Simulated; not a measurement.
# BaNaPO₄ seen along its three axes

BaNaPO₄, trigonal, space group P3m1 (No. 156); a = 5.577 Å and c = 7.243 Å. This is the relaxed structure, by PBEsol.

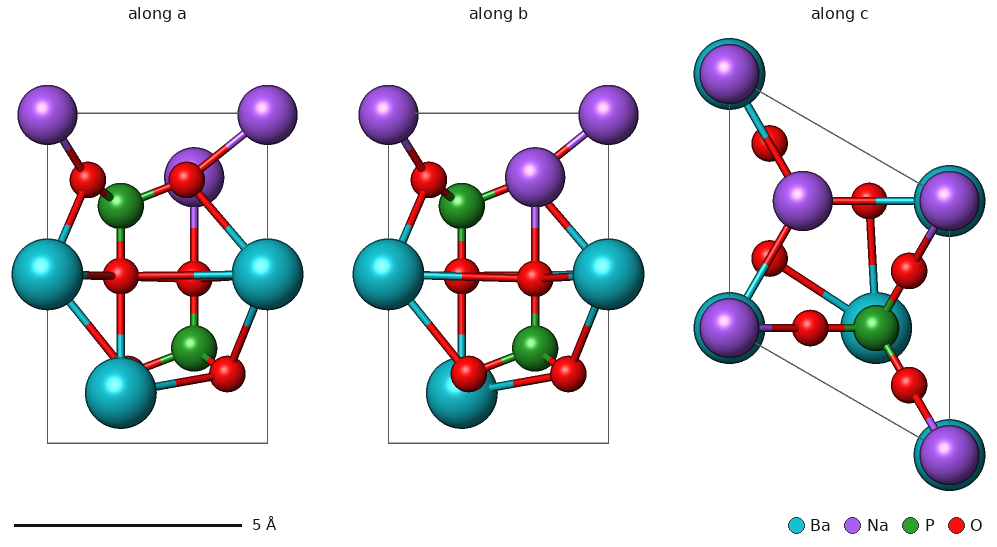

Down c the outline of the cell is a rhombus with angles of 60° and 120°, 5.58 Å on a side. The other two views show the cell's height c = 7.24 Å.

Atoms that lie behind one another merge in such a view: the 20 balls drawn show at 14 places down a, 14 places down b and 12 places down c.

The run says nothing on whether this crystal structure is the stable one.

Measured cost: 4.2 min on 1 thread of Arm Neoverse V2, shared host (cell relaxation, PBEsol, BaNaPO4, 14 atoms, k-mesh 6×6×4, cutoff 420 eV).
